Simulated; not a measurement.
# WCl2O2: single points with varied inputs

Aim: run WCl2O2 under a spread of inputs, and see what each costs and gives.

Method: the settings change from run to run; program: unnamed code, Gaussian basis.

### 1 The relaxed structure

An earlier PBE0-D4 in a triple-zeta def2 set relaxation fixed the geometry. W takes a core potential in def2 sets; no spin-orbit term is included.

SMILES `[O]=[W](=[O])([Cl])[Cl]`, 5 atoms, charge 0, spin multiplicity 1.

Atoms are counted from 1 here; the program's logs count them from 0.

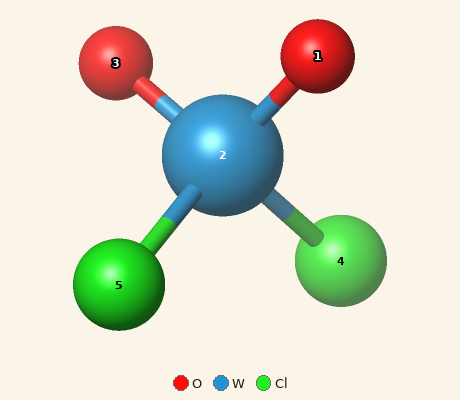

The geometry (oxygen red, tungsten blue, chlorine green); atoms are numbered from 1 in the order of the file.

### 2 PBE-QIDH/def2-TZVPP

Set apart from the defaults: a grid of angular degree 47.

in.yaml

```yaml
crystal:
  periodic: [false, false, false]
  atoms:
    - {symbol: O, position_ang: [-0.125595, -0.662650, 1.609716]}
    - {symbol: W, position_ang: [0.064699, -0.073690, 0.034767]}
    - {symbol: O, position_ang: [1.461222, -0.796397, -0.590507]}
    - {symbol: Cl, position_ang: [-1.708955, -0.700315, -1.206288]}
    - {symbol: Cl, position_ang: [0.358528, 2.159351, 0.110913]}
basis:
  gaussian: {orbitals: def2-TZVPP, final_grid: {core_spheres: 20, valence_spheres: 16, degree: 47}}
hamiltonian: {xc: {name: PBE-QIDH}}
output: {forces: true}
```

Launch:

```console
> dft run in.yaml --threads 4 --pin off --events-out ev --progress --plain --max-ram 10444MiB
```

The log of the run:

```text
Functional definition: PBE-QIDH
  name "PBE-QIDH"
  cite "Brémond, Sancho-García, Pérez-Jiménez & Adamo, J. Chem. Phys. 141, 031101 (2014) doi:10.1063/1.4890314"
  cite "Perdew, Burke & Ernzerhof, Phys. Rev. Lett. 77, 3865 (1996) doi:10.1103/PhysRevLett.77.3865"
  parameter a = 3^(-1/3)
  parameter c = 1/3
  exchange = (1 - a)*pbe_x + a*exact_x
  correlation = (1 - c)*pbe_c + c*(mp2_os + mp2_ss)
1295 factors; integrals over basis functions are off by at most 6.5e-4 eV
mean field evaluation 1: about -30926.2232 eV, gradient 8.4e1 eV
mean field evaluation 2: about -30926.4609 eV, gradient 8.4e1 eV
mean field evaluation 4: about -30939.0406 eV, gradient 8.9e0 eV
mean field evaluation 8: about -30939.1932 eV, gradient 6.8e-1 eV
mean field evaluation 16: about -30939.1947 eV, gradient 5.9e-3 eV
mean field -30939.19466645 eV, -1136.9944326526 hartree, gradient 1.4e-6 eV, S^2 0.000000; 0 other end points of the search recorded, 0 dependent functions left out
12 core orbitals not correlated: weight in the atoms' cores, before any rotation towards them, 1.000 or more for the frozen orbitals, at most 0.000 for the correlated occupied ones
reference -30939.19467758 eV, -1136.9944330616 hartree; 20, 20 occupied and 170, 170 virtual orbitals, 1295 factors
second order -42.96508848 eV of doubles, -0.00000000 eV of singles
the calculation of the forces begins
Total energy: -30953.51637374 eV, -1137.5207456878 hartree
Atom 0 at    -0.125595    -0.662650     1.609716 Å, force     0.042032    -0.086215     0.127167 eV/Å
Atom 1 at     0.064699    -0.073690     0.034767 Å, force    -0.239510     0.251185    -0.187991 eV/Å
Atom 2 at     1.461222    -0.796397    -0.590507 Å, force     0.128722    -0.093577     0.006900 eV/Å
Atom 3 at    -1.708955    -0.700315    -1.206288 Å, force     0.051827    -0.011026     0.038017 eV/Å
Atom 4 at     0.358528     2.159351     0.110913 Å, force     0.016929    -0.060367     0.015906 eV/Å
Dipole moment:    -0.191729     0.208912    -0.150976 e Å
```

It took 20 s on 4 threads of Arm Neoverse V1, shared host; peak memory 0.68 GiB.

Largest force 0.395 eV/Å, dipole 1.54 D.

### 3 PBE-QIDH/def2-SVPD

This run has charge +1, multiplicity 2, high accuracy.

in.yaml: that of step 2 with these lines changed.

```diff
@@ -9,4 +9,6 @@
 basis:
-  gaussian: {orbitals: def2-TZVPP, final_grid: {core_spheres: 20, valence_spheres: 16, degree: 47}}
+  gaussian: {orbitals: def2-SVPD}
+total_charge: 1
+magnetization: {spin_polarized: true, initial_magnetization: 1}
 hamiltonian: {xc: {name: PBE-QIDH}}
-output: {forces: true}
+accuracy: high
```

The command is unchanged.

The log of the run:

```text
Functional definition: PBE-QIDH
  name "PBE-QIDH"
  cite "Brémond, Sancho-García, Pérez-Jiménez & Adamo, J. Chem. Phys. 141, 031101 (2014) doi:10.1063/1.4890314"
  cite "Perdew, Burke & Ernzerhof, Phys. Rev. Lett. 77, 3865 (1996) doi:10.1103/PhysRevLett.77.3865"
  parameter a = 3^(-1/3)
  parameter c = 1/3
  exchange = (1 - a)*pbe_x + a*exact_x
  correlation = (1 - c)*pbe_c + c*(mp2_os + mp2_ss)
2616 factors; integrals over basis functions are off by at most 3.7e-9 eV
mean field evaluation 1: about -30893.6788 eV, gradient 6.8e1 eV
mean field evaluation 2: about -30893.8461 eV, gradient 6.8e1 eV
mean field evaluation 4: about -30911.8529 eV, gradient 8.2e0 eV
mean field evaluation 8: about -30912.3460 eV, gradient 6.5e-1 eV
mean field evaluation 16: about -30912.5190 eV, gradient 1.4e0 eV
mean field evaluation 32: about -30913.7158 eV, gradient 2.5e-8 eV
mean field evaluation 64: about -30905.6660 eV, gradient 4.9e0 eV
mean field -30913.71577094 eV, -1136.0581005129 hartree, gradient 2.7e-8 eV, S^2 0.948897; 5 other end points of the search recorded, 0 dependent functions left out
12 core orbitals not correlated: weight in the atoms' cores, before any rotation towards them, 1.000 or more for the frozen orbitals, at most 0.000 for the correlated occupied ones
reference -30913.71577238 eV, -1136.0581005658 hartree; 20, 19 occupied and 103, 104 virtual orbitals, 2616 factors
second order -31.99745666 eV of doubles, -0.00000000 eV of singles
Total energy: -30924.38159126 eV, -1136.4500621803 hartree
```

It took 27 s on 4 threads of Arm Neoverse V1, shared host; peak memory 0.99 GiB.

⟨S²⟩ 0.949. The spin excess of 0.20 shows a contaminated determinant.

### 4 r2SCANh/x2c-TZVPPall

This run has charge +1, multiplicity 2.

in.yaml: that of step 3 with these lines changed.

```diff
@@ -9,6 +9,6 @@
 basis:
-  gaussian: {orbitals: def2-SVPD}
+  gaussian: {orbitals: x2c-TZVPPall}
 total_charge: 1
 magnetization: {spin_polarized: true, initial_magnetization: 1}
-hamiltonian: {xc: {name: PBE-QIDH}}
-accuracy: high
+hamiltonian: {xc: {name: r2SCANh}}
+output: {forces: true}
```

The command is unchanged.

The log of the run:

```text
Functional definition: r2SCANh
  name "r2SCANh"
  cite "Bursch, Neugebauer, Ehlert & Grimme, J. Chem. Phys. 156, 134105 (2022) doi:10.1063/5.0086040"
  cite "Furness, Kaplan, Ning, Perdew & Sun, J. Phys. Chem. Lett. 11, 8208 (2020) doi:10.1021/acs.jpclett.0c02405"
  cite "Furness, Kaplan, Ning, Perdew & Sun, J. Phys. Chem. Lett. 11, 9248 (2020) doi:10.1021/acs.jpclett.0c03077"
  parent r2scan
  parameter a = 0.1
  parameter k0 = 0.174
  parameter k1 = 0.065
  parameter a1 = 4.9479
  exchange = (1 - a)*r2scan_x(k0 = k0, k1 = k1, a1 = a1) + a*exact_x
  correlation = r2scan_c
1783 factors; their error is unknown
mean field evaluation 1: about -468531.7232 eV, gradient 8.6e1 eV
mean field evaluation 2: about -468154.4192 eV, gradient 2.6e2 eV
mean field evaluation 4: about -468529.9419 eV, gradient 7.8e1 eV
mean field evaluation 8: about -468557.8020 eV, gradient 1.2e0 eV
mean field evaluation 16: about -468558.0581 eV, gradient 6.1e-3 eV
mean field evaluation 32: about -468558.0581 eV, gradient 1.8e-5 eV
mean field evaluation 64: about -468557.9350 eV, gradient 3.0e0 eV
mean field -468558.05812200 eV, -17219.1910359248 hartree, gradient 1.8e-5 eV, S^2 0.797105; 10 other end points of the search recorded, 0 dependent functions left out
the calculation of the forces begins
reference -468558.05814127 eV, -17219.1910366328 hartree; 62, 61 occupied and 181, 182 virtual orbitals, 1783 factors
Total energy: -468558.05814127 eV, -17219.1910366328 hartree
Relativity: scalar
Atom 0 at    -0.125595    -0.662650     1.609716 Å, force     0.114349    -0.897613     1.771518 eV/Å
Atom 1 at     0.064699    -0.073690     0.034767 Å, force    -2.727222     2.956436    -2.146608 eV/Å
Atom 2 at     1.461222    -0.796397    -0.590507 Å, force     1.661465    -1.028056    -0.373726 eV/Å
Atom 3 at    -1.708955    -0.700315    -1.206288 Å, force     1.121220     0.378295     0.785593 eV/Å
Atom 4 at     0.358528     2.159351     0.110913 Å, force    -0.169811    -1.409063    -0.036776 eV/Å
Dipole moment:    -0.099733     0.108404    -0.078518 e Å
```

Run time: 97 s. Hardware: 4 threads of Arm Neoverse V1, shared host; peak memory 2 GiB.

Largest force 4.559 eV/Å, ⟨S²⟩ 0.797.

### 5 rPW86-PBE/def2-mTZVPP

This run has a point charge of -1.00 e beside it, rVV10 dispersion.

in.yaml: that of step 4 with these lines changed.

```diff
@@ -9,6 +9,3 @@
 basis:
-  gaussian: {orbitals: x2c-TZVPPall}
-total_charge: 1
-magnetization: {spin_polarized: true, initial_magnetization: 1}
-hamiltonian: {xc: {name: r2SCANh}}
-output: {forces: true}
+  gaussian: {orbitals: def2-mTZVPP, point_charges: [{charge: -1.00, position_ang: [4.643, 0.823, 0.010]}]}
+hamiltonian: {xc: {name: rPW86-PBE}, dispersion: rvv10}
```

Same command.

The log of the run:

```text
Functional definition: rPW86-PBE+rVV10
  name "rPW86-PBE+rVV10"
  cite "Murray, Lee & Langreth, J. Chem. Theory Comput. 5, 2754 (2009) doi:10.1021/ct900365q"
  cite "Perdew, Burke & Ernzerhof, Phys. Rev. Lett. 77, 3865 (1996) doi:10.1103/PhysRevLett.77.3865"
  cite "Vydrov & Van Voorhis, J. Chem. Phys. 133, 244103 (2010) doi:10.1063/1.3521275"
  cite "Sabatini, Gorni & de Gironcoli, Phys. Rev. B 87, 041108(R) (2013) doi:10.1103/PhysRevB.87.041108"
  parent "pbe"
  exchange = rpw86_x
  correlation = pbe_c + rvv10(6.3, 0.0093)
1168 factors; their error is unknown
mean field evaluation 1: about -30979.0822 eV, gradient 1.1e2 eV
mean field evaluation 2: about -30589.9374 eV, gradient 3.5e2 eV
mean field evaluation 4: about -30994.3590 eV, gradient 4.9e1 eV
mean field evaluation 8: about -30998.6542 eV, gradient 2.8e0 eV
mean field evaluation 16: about -30998.6570 eV, gradient 5.5e-3 eV
mean field -30998.65698207 eV, -1139.1796324467 hartree, gradient 6.2e-5 eV, S^2 0.000000; 0 other end points of the search recorded, 0 dependent functions left out
reference -30998.65708055 eV, -1139.1796360657 hartree; 32, 32 occupied and 106, 106 virtual orbitals, 1168 factors
Total energy: -30998.65708055 eV, -1139.1796360657 hartree
```

It took 5.5 s on 4 threads of Arm Neoverse V1, shared host; peak memory 0.26 GiB.

### 6 B3LYP/def2-mTZVP

Options: multiplicity 3, D3(BJ) dispersion, relativity set to none.

in.yaml: that of step 5 with these lines changed.

```diff
@@ -9,3 +9,5 @@
 basis:
-  gaussian: {orbitals: def2-mTZVPP, point_charges: [{charge: -1.00, position_ang: [4.643, 0.823, 0.010]}]}
-hamiltonian: {xc: {name: rPW86-PBE}, dispersion: rvv10}
+  gaussian: {orbitals: def2-mTZVP}
+magnetization: {spin_polarized: true, initial_magnetization: 2}
+hamiltonian: {xc: {name: B3LYP}, dispersion: d3bj, pseudopotentials: {relativity: none}}
+output: {forces: true}
```

Launched as before.

The log of the run:

```text
Functional definition: B3LYP
  name "B3LYP"
  cite "Stephens, Devlin, Chabalowski & Frisch, J. Phys. Chem. 98, 11623 (1994) doi:10.1021/j100096a001"
  cite "Becke, Phys. Rev. A 38, 3098 (1988) doi:10.1103/PhysRevA.38.3098"
  cite "Lee, Yang & Parr, Phys. Rev. B 37, 785 (1988) doi:10.1103/PhysRevB.37.785"
  cite "Vosko, Wilk & Nusair, Can. J. Phys. 58, 1200 (1980) doi:10.1139/p80-159"
  parameter a0 = 0.2
  parameter ax = 0.72
  parameter ac = 0.81
  exchange = (1 - a0 - ax)*slater_x + ax*b88_x + a0*exact_x
  correlation = (1 - ac)*vwn_rpa_c + ac*lyp_c
1200 factors; integrals over basis functions are off by at most 3.4e-4 eV
mean field evaluation 1: about -30951.5745 eV, gradient 7.0e1 eV
mean field evaluation 2: about -30686.5791 eV, gradient 2.2e2 eV
mean field evaluation 4: about -30968.1678 eV, gradient 1.3e1 eV
mean field evaluation 8: about -30968.1679 eV, gradient 1.3e1 eV
mean field evaluation 16: about -30969.7678 eV, gradient 8.6e-2 eV
mean field evaluation 32: about -30969.6658 eV, gradient 6.7e-1 eV
mean field evaluation 64: about -30969.6439 eV, gradient 4.6e0 eV
mean field -30969.76971175 eV, -1138.1180448429 hartree, gradient 8.4e-6 eV, S^2 2.020038; 8 other end points of the search recorded, 0 dependent functions left out
the calculation of the forces begins
reference -30969.76997058 eV, -1138.1180543549 hartree; 33, 31 occupied and 95, 97 virtual orbitals, 1200 factors
Total energy: -30970.10019802 eV, -1138.1301899895 hartree
Atom 0 at    -0.125595    -0.662650     1.609716 Å, force    -0.892490    -1.631816     4.940583 eV/Å
Atom 1 at     0.064699    -0.073690     0.034767 Å, force    -2.186256     2.373244    -1.721003 eV/Å
Atom 2 at     1.461222    -0.796397    -0.590507 Å, force     4.299487    -2.069446    -2.258444 eV/Å
Atom 3 at    -1.708955    -0.700315    -1.206288 Å, force    -1.198853    -0.149951    -0.855502 eV/Å
Atom 4 at     0.358528     2.159351     0.110913 Å, force    -0.021887     1.477970    -0.105634 eV/Å
Dipole moment:     0.036734    -0.039686     0.028905 e Å
```

Run time: 13 s. Hardware: 4 threads of Arm Neoverse V1, shared host; peak memory 0.46 GiB.

Largest force 5.279 eV/Å, dipole 0.29 D, ⟨S²⟩ 2.020.

[end of part 1 of 2]
